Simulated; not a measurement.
**Geometry relaxation, with input and output: LiSi$_{16}$C$_{16}$ (part 1 of 3)**

- system: LiSi$_{16}$C$_{16}$ (defect cell, 33 atoms in the cell)
- method: DFT PBE, scalar-relativistic, plane waves, PAW, spin-polarised

The structure derives from a Materials Project entry. It belongs to a series of runs on one base structure; here: Li interstitial, charge +0, atoms relaxed at the host's cell.

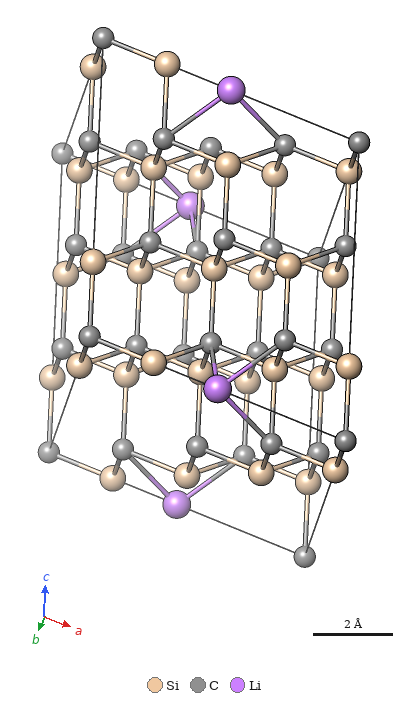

Figure 1. The structure as given in the input (ball-and-stick view of the cell of the calculation, seen at an oblique angle). An atom can appear more than once, as a periodic image.

Input file
```yaml
crystal:
  lattice:
    - [4.3797259441, 4.3797259441, 4.3797259441]
    - [-4.3797259441, -4.3797259441, 4.3797259441]
    - [4.3797259441, -4.3797259441, -4.3797259441]
  atoms:
    - { symbol: Si, position: [0.25, 0.25, 0.75] }
    - { symbol: Si, position: [0.5, 0.0, 0.75], spin: 0.091 }
    - { symbol: Si, position: [0.25, 0.5, 0.5] }
    - { symbol: Si, position: [0.5, 0.25, 0.5] }
    - { symbol: Si, position: [0.75, 0.0, 0.5] }
    - { symbol: Si, position: [0.75, 0.75, 0.75] }
    - { symbol: Si, position: [0.0, 0.5, 0.75] }
    - { symbol: Si, position: [0.25, 0.0, 0.0], spin: 0.091 }
    - { symbol: Si, position: [0.25, 0.75, 0.25] }
    - { symbol: Si, position: [0.5, 0.5, 0.25] }
    - { symbol: Si, position: [0.75, 0.25, 0.25], spin: 0.091 }
    - { symbol: Si, position: [0.0, 0.0, 0.25] }
    - { symbol: Si, position: [0.0, 0.75, 0.5] }
    - { symbol: Si, position: [0.5, 0.75, 0.0], spin: 0.091 }
    - { symbol: Si, position: [0.75, 0.5, 0.0] }
    - { symbol: Si, position: [0.0, 0.25, 0.0] }
    - { symbol: C, position: [0.25, 0.25, 0.5] }
    - { symbol: C, position: [0.5, 0.0, 0.5] }
    - { symbol: C, position: [0.25, 0.5, 0.25] }
    - { symbol: C, position: [0.5, 0.25, 0.25], spin: 0.091 }
    - { symbol: C, position: [0.75, 0.0, 0.25], spin: 0.091 }
    - { symbol: C, position: [0.75, 0.75, 0.5] }
    - { symbol: C, position: [0.0, 0.5, 0.5] }
    - { symbol: C, position: [0.25, 1.0, 0.75], spin: 0.091 }
    - { symbol: C, position: [0.25, 0.75, 0.0], spin: 0.091 }
    - { symbol: C, position: [0.5, 0.5, 0.0] }
    - { symbol: C, position: [0.75, 0.25, 0.0], spin: 0.091 }
    - { symbol: C, position: [0.0, 0.0, 0.0] }
    - { symbol: C, position: [0.0, 0.75, 0.25] }
    - { symbol: C, position: [0.5, 0.75, 0.75], spin: 0.091 }
    - { symbol: C, position: [0.75, 0.5, 0.75] }
    - { symbol: C, position: [0.0, 0.25, 0.75] }
    - { symbol: Li, position: [0.5, 0.0, 0.0], spin: 0.091 }
  host:
    lattice:
      - [0.0, 2.189862972, 2.189862972]
      - [2.189862972, 0.0, 2.189862972]
      - [2.189862972, 2.189862972, 0.0]
    atoms:
      - { symbol: Si, position: [0.25, 0.25, 0.25] }
      - { symbol: C, position: [0.0, 0.0, 0.0] }
basis:
  ecutwfc: 420
  xc_grid: 2
kpoints:
  mp_grid: { grid: [1, 1, 1], shift: [0.0, 0.0, 0.0] }
hamiltonian:
  xc: pbe
scf:
  occupations: { method: gaussian, width: 0.01 }
output:
  forces: true
  stress: false
  eigenvalues: true
  populations: true
  charged_corrections:
    defect_position: [0.5, 0.0, 0.0]
    epsilon: [[10.3878, 0.0, 0.0], [0.0, 10.3878, 0.0], [0.0, 0.0, 10.3878]]
magnetization:
  spin_polarized: true
relax:
  adjacent_minimum: "off"
  f_tol: 0.025
  max_steps: 45
```

Hardware: 4 threads of Intel Xeon (Granite Rapids), 32 GiB of memory available, shared host.

Run as:
```bash
dft run input.yaml --threads 4 --pin off --max-ram 10240MiB --backend cpu --events-out ev --progress --plain --runs-dir out
```

Log
```
Engine: dft, x86_64-unknown-linux-gnu
Pseudopotentials: kind: paw
Pseudopotential: Si, paw, valence charge 4, recommended cutoff 420 eV (normal), Si.paw
Pseudopotential: C, paw, valence charge 4, recommended cutoff 420 eV (normal), C.paw
Pseudopotential: Li, paw, valence charge 3, recommended cutoff 420 eV (normal), Li.paw
Functional definition: PBE
  parameter kappa = 0.804
  parameter beta = 0.06672455060314922
  exchange = pbe_x(kappa = kappa, mu = beta*pi^2/3)
  correlation = pbe_c(beta = beta)
Crystal: 33 atoms, lattice volume = 336.048 Å³
Basis set: ecut = 420 eV, 6603 PW (Γ), exchange–correlation on 108×108×108 points (8 copies of the dense FFT grid, shifted against one another)
Bands: 100, of which v1, the nominal top of the filled ones, is band 66 counted from 1 (65 counted from 0)
Symmetry: 24 space group operations
Space group: I-43m (ITA 217), of the structure as read, at distance tolerance 7.0e-5 Å
Magnetic group: BNS 217.78 (UNI 1580), of the structure as read, at distance tolerance 7.0e-5 Å
k-points: 1
Non-local potential: Si, projectors of the file, l = 0: 2, l = 1: 2, l = 2: 2
Non-local potential: C, projectors of the file, l = 0: 2, l = 1: 2, l = 2: 1
Non-local potential: Li, projectors of the file, l = 0: 3, l = 1: 2, l = 2: 1
PAW form: soft (Blöchl's): semilocal exchange-correlation on the pseudo side does not see the compensation charge
PAW one-centre angular grid: Si, 110 points (default); XC on 64 Gauss nodes
PAW one-centre angular grid: C, 110 points (default); XC on 64 Gauss nodes
PAW one-centre angular grid: Li, 110 points (default); XC on 64 Gauss nodes
Initial density: superposition of atomic densities (chi_scale 0.1, normalization cell, long waves kept (reshape's long-wave potential 0.07 eV rms))
Starting moments: Σ|m| = 1.001 μB on 11 of 33 sites
Initial wavefunctions: pseudopotential atomic-orbital guess
Functional: x = pbe(κ = 0.804, μ = 0.2195149727645171), c = pbe(β = 0.06672455060314922)
SCF iter   1: F=—  HF=-14419.981610 eV  |F-HF|=—  |Δ(HF+E_count)|=         —  Δρ=7.52e-2 (↑7.26e-2 ↓7.52e-2)  dr2=9.26e1  dr2_m=3.92e-2  M=1.000 μB ∫|m|=1.023 μB  β_m=0.30  ethr=3.10e-3  ⟨swp⟩=6.0  Hψ=843  notcnv=0  defer=32
preconditioner: auto → Kerker (q_TF=auto, 2.332 Å⁻¹)  [metal: Δε(μ)=0.000 eV  Ē_g=12.900 eV  σ=0.010 eV  W_gap=0.00  n_scr=78 (ndim 8)  ℏωp=23.0 eV  f_vac=0.000  D(μ)=112.84/eV (n_scr^D=2730)]
spin=Collinear: Kerker preconditioning applied to the charge; magnetization (m = ρ↑ − ρ↓) channel mixes plain (no charge-response kernel on spin).
SCF iter   2: F=—  HF=-14402.660232 eV  |F-HF|=—  |Δ(HF+E_count)|=    1.73e1  Δρ=4.74e-2 (↑4.53e-2 ↓4.74e-2)  dr2=3.77e1  dr2_m=2.02e-2  M=1.000 μB ∫|m|=1.030 μB  β_m=0.30  ethr=3.10e-3  ⟨swp⟩=3.0  Hψ=380  notcnv=0  defer=52
SCF iter   3: F=—  HF=-14391.691164 eV  |F-HF|=—  |Δ(HF+E_count)|=    1.10e1  Δρ=1.61e-2 (↑1.51e-2 ↓1.61e-2)  dr2=3.15e0  dr2_m=1.22e-2  M=1.000 μB ∫|m|=1.059 μB  β_m=0.30  ethr=3.10e-3  ⟨swp⟩=3.5  Hψ=350  notcnv=0  defer=52
SCF iter   4: F=—  HF=-14391.215497 eV  |F-HF|=—  |Δ(HF+E_count)|=   4.76e-1  Δρ=4.52e-3 (↑4.17e-3 ↓4.52e-3)  dr2=3.14e-1  dr2_m=6.41e-3  M=1.000 μB ∫|m|=1.052 μB  β_m=0.30  ethr=2.41e-3  ⟨swp⟩=2.0  Hψ=244  notcnv=0  defer=52
SCF iter   5: F=—  HF=-14391.220222 eV  |F-HF|=—  |Δ(HF+E_count)|=   4.73e-3  Δρ=2.68e-3 (↑2.48e-3 ↓2.68e-3)  dr2=6.41e-2  dr2_m=3.69e-3  M=1.000 μB ∫|m|=1.063 μB  β_m=0.30  ethr=2.40e-4  ⟨swp⟩=3.0  Hψ=246  notcnv=0  defer=52
SCF iter   6: F=—  HF=-14391.225980 eV  |F-HF|=—  |Δ(HF+E_count)|=   5.76e-3  Δρ=9.64e-4 (↑9.22e-4 ↓9.64e-4)  dr2=4.74e-3  dr2_m=2.18e-3  M=1.000 μB ∫|m|=1.072 μB  β_m=0.30  ethr=4.90e-5  ⟨swp⟩=3.0  Hψ=308  notcnv=0  defer=52
SCF iter   7: F=—  HF=-14391.227516 eV  |F-HF|=—  |Δ(HF+E_count)|=   1.54e-3  Δρ=7.41e-4 (↑6.99e-4 ↓7.41e-4)  dr2=1.86e-3  dr2_m=1.26e-3  M=1.000 μB ∫|m|=1.080 μB  β_m=0.30  ethr=3.62e-6  ⟨swp⟩=2.5  Hψ=338  notcnv=0  defer=52
Mixer restart at iter 7: flushing history
spin-set hold released at iteration 7 (site moments contracting): the magnetisation degrees of freedom join the quasi-Newton model from the next iteration; the mixer history was flushed
SCF iter   8: F=—  HF=-14391.228627 eV  |F-HF|=—  |Δ(HF+E_count)|=   1.11e-3  Δρ=5.52e-4 (↑5.39e-4 ↓5.52e-4)  dr2=1.19e-3  dr2_m=7.25e-4  M=1.000 μB ∫|m|=1.086 μB  β_m=0.65  ethr=1.42e-6  ⟨swp⟩=2.0  Hψ=233  notcnv=0  defer=52
SCF iter   9: F=—  HF=-14391.230682 eV  |F-HF|=—  |Δ(HF+E_count)|=   2.06e-3  Δρ=9.15e-5 (↑9.15e-5 ↓7.93e-5)  dr2=1.43e-4  dr2_m=1.17e-5  M=1.000 μB ∫|m|=1.108 μB  β_m=0.82  ethr=9.05e-7  ⟨swp⟩=2.5  Hψ=298  notcnv=0  defer=52
SCF iter  10: F=—  HF=-14391.230695 eV  |F-HF|=—  |Δ(HF+E_count)|=   1.29e-5  Δρ=2.34e-5 (↑2.19e-5 ↓2.34e-5)  dr2=1.66e-5  dr2_m=2.99e-7  M=1.000 μB ∫|m|=1.112 μB  β_m=0.91  ethr=1.09e-7  ⟨swp⟩=2.0  Hψ=278  notcnv=0  defer=52
SCF iter  11: F=-14391.230693 eV  HF=-14391.230694 eV  |F-HF|=3.36e-7  |Δ(HF+E_count)|=   1.67e-6  Δρ=9.97e-6 (↑9.97e-6 ↓8.06e-6)  dr2=1.16e-6  dr2_m=1.78e-7  M=1.000 μB ∫|m|=1.112 μB  ethr=1.19e-8  ⟨swp⟩=18.5  Hψ=1250  notcnv=0
SCF 1 converged in 11 iterations: F = -14391.230693 eV  dr2 = 1.16e-6
  greatest PAW one-centre occupation: 1.001 electrons in one spin orbital (limit 2), on the Li atom at site 32 (counted from 0), in its partial waves of l = 0
relax step   1: F+E_penalty+E_count = -14391.23069319 eV  Δ(F+E_penalty+E_count) = +0.000e0 eV  max|allowed force component| = 3.132e0 eV/Å  Δτ_max = 0.0000 Å  (11 SCF iters, dr2 threshold 1.56e-5 eV, accepted)
Initial density: handed on by an earlier stage of this run
Starting moments: Σ|m| = 1.001 μB on 11 of 33 sites; this step starts from the density that it was given
Initial wavefunctions: those handed on with the density
iter 1 solved again at ethr=1.66e-4 eV; its pass at ethr=3.10e-3 eV (dr2=2.17e-1 eV) is discarded
SCF iter   1: F=—  HF=-14392.610083 eV  |F-HF|=—  |Δ(HF+E_count)|=         —  Δρ=3.55e-3 (↑3.49e-3 ↓3.55e-3)  dr2=2.18e-1  dr2_m=4.05e-5  M=1.000 μB ∫|m|=1.111 μB  β_m=0.30  ethr=1.66e-4  ⟨swp⟩=2.0  Hψ=712  notcnv=0  defer=58
preconditioner: auto → Kerker (q_TF=auto, 2.332 Å⁻¹)  [metal: Δε(μ)=0.000 eV  Ē_g=12.106 eV  σ=0.010 eV  W_gap=0.00  n_scr=78 (ndim 8)  ℏωp=23.0 eV  f_vac=0.000  D(μ)=112.84/eV (n_scr^D=2730)]
spin=Collinear: Kerker preconditioning applied to the charge; magnetization (m = ρ↑ − ρ↓) channel mixes plain (no charge-response kernel on spin).
SCF iter   2: F=—  HF=-14392.581567 eV  |F-HF|=—  |Δ(HF+E_count)|=   2.85e-2  Δρ=2.56e-3 (↑2.51e-3 ↓2.56e-3)  dr2=1.23e-1  dr2_m=2.27e-5  M=1.000 μB ∫|m|=1.111 μB  β_m=0.65  ethr=1.66e-4  ⟨swp⟩=1.0  Hψ=142  notcnv=0  defer=58
SCF iter   3: F=—  HF=-14392.545418 eV  |F-HF|=—  |Δ(HF+E_count)|=   3.61e-2  Δρ=3.95e-4 (↑3.80e-4 ↓3.95e-4)  dr2=5.62e-3  dr2_m=5.64e-7  M=1.000 μB ∫|m|=1.110 μB  β_m=0.70  ethr=9.40e-5  ⟨swp⟩=2.0  Hψ=256  notcnv=0  defer=58
SCF iter   4: F=—  HF=-14392.544260 eV  |F-HF|=—  |Δ(HF+E_count)|=   1.16e-3  Δρ=1.93e-4 (↑1.88e-4 ↓1.93e-4)  dr2=1.01e-3  dr2_m=1.13e-7  M=1.000 μB ∫|m|=1.110 μB  β_m=0.85  ethr=4.29e-6  ⟨swp⟩=3.0  Hψ=280  notcnv=0  defer=58
SCF iter   5: F=—  HF=-14392.544118 eV  |F-HF|=—  |Δ(HF+E_count)|=   1.42e-4  Δρ=4.06e-5 (↑3.98e-5 ↓4.06e-5)  dr2=5.43e-5  dr2_m=9.27e-9  M=1.000 μB ∫|m|=1.110 μB  β_m=0.93  ethr=7.69e-7  ⟨swp⟩=2.0  Hψ=210  notcnv=0  defer=58
SCF iter   6: F=-14392.544117 eV  HF=-14392.544118 eV  |F-HF|=1.35e-6  |Δ(HF+E_count)|=   6.50e-7  Δρ=1.54e-5 (↑1.47e-5 ↓1.54e-5)  dr2=4.01e-6  dr2_m=1.80e-9  M=1.000 μB ∫|m|=1.110 μB  ethr=4.14e-8  ⟨swp⟩=15.0  Hψ=1133  notcnv=0
SCF 2 converged in 6 iterations: F = -14392.544117 eV  dr2 = 4.01e-6
relax step   2: F+E_penalty+E_count = -14392.54411710 eV  Δ(F+E_penalty+E_count) = -1.313e0 eV  max|allowed force component| = 1.338e0 eV/Å  Δτ_max = 0.0886 Å  (6 SCF iters, dr2 threshold 1.00e-4 eV, accepted)
SCF iter   1: F=—  HF=-14392.830514 eV  |F-HF|=—  |Δ(HF+E_count)|=         —  Δρ=2.15e-3 (↑2.06e-3 ↓2.15e-3)  dr2=5.38e-2  dr2_m=2.68e-5  M=1.000 μB ∫|m|=1.109 μB  β_m=0.30  ethr=4.47e-4  ⟨swp⟩=3.5  Hψ=399  notcnv=0  defer=58
preconditioner: auto → Kerker (q_TF=auto, 2.332 Å⁻¹)  [metal: Δε(μ)=0.000 eV  Ē_g=12.098 eV  σ=0.010 eV  W_gap=0.00  n_scr=78 (ndim 8)  ℏωp=23.0 eV  f_vac=0.000  D(μ)=112.84/eV (n_scr^D=2730)]
spin=Collinear: Kerker preconditioning applied to the charge; magnetization (m = ρ↑ − ρ↓) channel mixes plain (no charge-response kernel on spin).
SCF iter   2: F=—  HF=-14392.822823 eV  |F-HF|=—  |Δ(HF+E_count)|=   7.69e-3  Δρ=1.48e-3 (↑1.42e-3 ↓1.48e-3)  dr2=2.58e-2  dr2_m=1.36e-5  M=1.000 μB ∫|m|=1.108 μB  β_m=0.62  ethr=4.11e-5  ⟨swp⟩=1.0  Hψ=230  notcnv=0  defer=58
SCF iter   3: F=—  HF=-14392.816135 eV  |F-HF|=—  |Δ(HF+E_count)|=   6.69e-3  Δρ=2.45e-4 (↑2.37e-4 ↓2.45e-4)  dr2=1.27e-3  dr2_m=4.32e-7  M=1.000 μB ∫|m|=1.108 μB  β_m=0.81  ethr=1.97e-5  ⟨swp⟩=2.0  Hψ=256  notcnv=0  defer=58
SCF iter   4: F=—  HF=-14392.815872 eV  |F-HF|=—  |Δ(HF+E_count)|=   2.64e-4  Δρ=7.15e-5 (↑6.97e-5 ↓7.15e-5)  dr2=1.06e-4  dr2_m=2.30e-8  M=1.000 μB ∫|m|=1.108 μB  β_m=0.86  ethr=9.70e-7  ⟨swp⟩=2.0  Hψ=248  notcnv=0  defer=58
SCF iter   5: F=-14392.815846 eV  HF=-14392.815856 eV  |F-HF|=1.00e-5  |Δ(HF+E_count)|=   1.61e-5  Δρ=2.58e-5 (↑2.51e-5 ↓2.58e-5)  dr2=1.92e-5  dr2_m=3.75e-9  M=1.000 μB ∫|m|=1.108 μB  ethr=7.63e-8  ⟨swp⟩=11.0  Hψ=1084  notcnv=0
SCF 3 converged in 5 iterations: F = -14392.815846 eV  dr2 = 1.92e-5
relax step   3: F+E_penalty+E_count = -14392.81584564 eV  Δ(F+E_penalty+E_count) = -2.717e-1 eV  max|allowed force component| = 2.249e-1 eV/Å  Δτ_max = 0.0566 Å  (5 SCF iters, dr2 threshold 1.00e-4 eV, accepted)
SCF iter   1: F=—  HF=-14392.818141 eV  |F-HF|=—  |Δ(HF+E_count)|=         —  Δρ=1.18e-3 (↑1.09e-3 ↓1.18e-3)  dr2=2.48e-2  dr2_m=1.38e-5  M=1.000 μB ∫|m|=1.109 μB  β_m=0.30  ethr=9.08e-5  ⟨swp⟩=3.0  Hψ=394  notcnv=0  defer=58
preconditioner: auto → Kerker (q_TF=auto, 2.332 Å⁻¹)  [metal: Δε(μ)=0.000 eV  Ē_g=12.089 eV  σ=0.010 eV  W_gap=0.00  n_scr=78 (ndim 8)  ℏωp=23.0 eV  f_vac=0.000  D(μ)=112.84/eV (n_scr^D=2730)]
spin=Collinear: Kerker preconditioning applied to the charge; magnetization (m = ρ↑ − ρ↓) channel mixes plain (no charge-response kernel on spin).
SCF iter   2: F=—  HF=-14392.814951 eV  |F-HF|=—  |Δ(HF+E_count)|=   3.19e-3  Δρ=8.42e-4 (↑7.72e-4 ↓8.42e-4)  dr2=1.38e-2  dr2_m=7.70e-6  M=1.000 μB ∫|m|=1.109 μB  β_m=0.65  ethr=1.90e-5  ⟨swp⟩=1.0  Hψ=230  notcnv=0  defer=58
SCF iter   3: F=—  HF=-14392.811225 eV  |F-HF|=—  |Δ(HF+E_count)|=   3.73e-3  Δρ=1.02e-4 (↑9.85e-5 ↓1.02e-4)  dr2=5.36e-4  dr2_m=9.20e-8  M=1.000 μB ∫|m|=1.109 μB  β_m=0.81  ethr=1.06e-5  ⟨swp⟩=3.0  Hψ=256  notcnv=0  defer=58
SCF iter   4: F=—  HF=-14392.811078 eV  |F-HF|=—  |Δ(HF+E_count)|=   1.47e-4  Δρ=4.03e-5 (↑3.93e-5 ↓4.03e-5)  dr2=6.37e-5  dr2_m=1.10e-8  M=1.000 μB ∫|m|=1.109 μB  β_m=0.90  ethr=4.09e-7  ⟨swp⟩=2.0  Hψ=212  notcnv=0  defer=58
iter 5 did not close the SCF: its close was put off until two iterations running show no level that it waits for move by more than its bar (scf_convergence_deferred on its scf_iter line)
SCF iter   5: F=-14392.811063 eV  HF=-14392.811063 eV  |F-HF|=4.14e-7  |Δ(HF+E_count)|=   1.48e-5  Δρ=1.07e-5 (↑1.06e-5 ↓1.07e-5)  dr2=1.71e-6  dr2_m=3.71e-10  M=1.000 μB ∫|m|=1.109 μB  β_m=0.95  ethr=2.41e-9  ⟨swp⟩=12.5  Hψ=1271  notcnv=0
SCF iter   6: F=-14392.811063 eV  HF=-14392.811063 eV  |F-HF|=1.04e-7  |Δ(HF+E_count)|=   5.24e-9  Δρ=3.05e-6 (↑3.05e-6 ↓3.04e-6)  dr2=2.18e-7  dr2_m=2.04e-11  M=1.000 μB ∫|m|=1.109 μB  ethr=1.30e-9  ⟨swp⟩=2.0  Hψ=480  notcnv=0
SCF 4 converged in 6 iterations: F = -14392.811063 eV  dr2 = 2.18e-7
  greatest PAW one-centre occupation: 1.000 electrons in one spin orbital (limit 2), on the Li atom at site 32 (counted from 0), in its partial waves of l = 0
relax step   4: F+E_penalty+E_count = -14392.81106318 eV  Δ(F+E_penalty+E_count) = +4.782e-3 eV  max|allowed force component| = 2.200e-1 eV/Å  Δτ_max = 0.0140 Å  (6 SCF iters, dr2 threshold 3.16e-6 eV, rejected (line search))
```
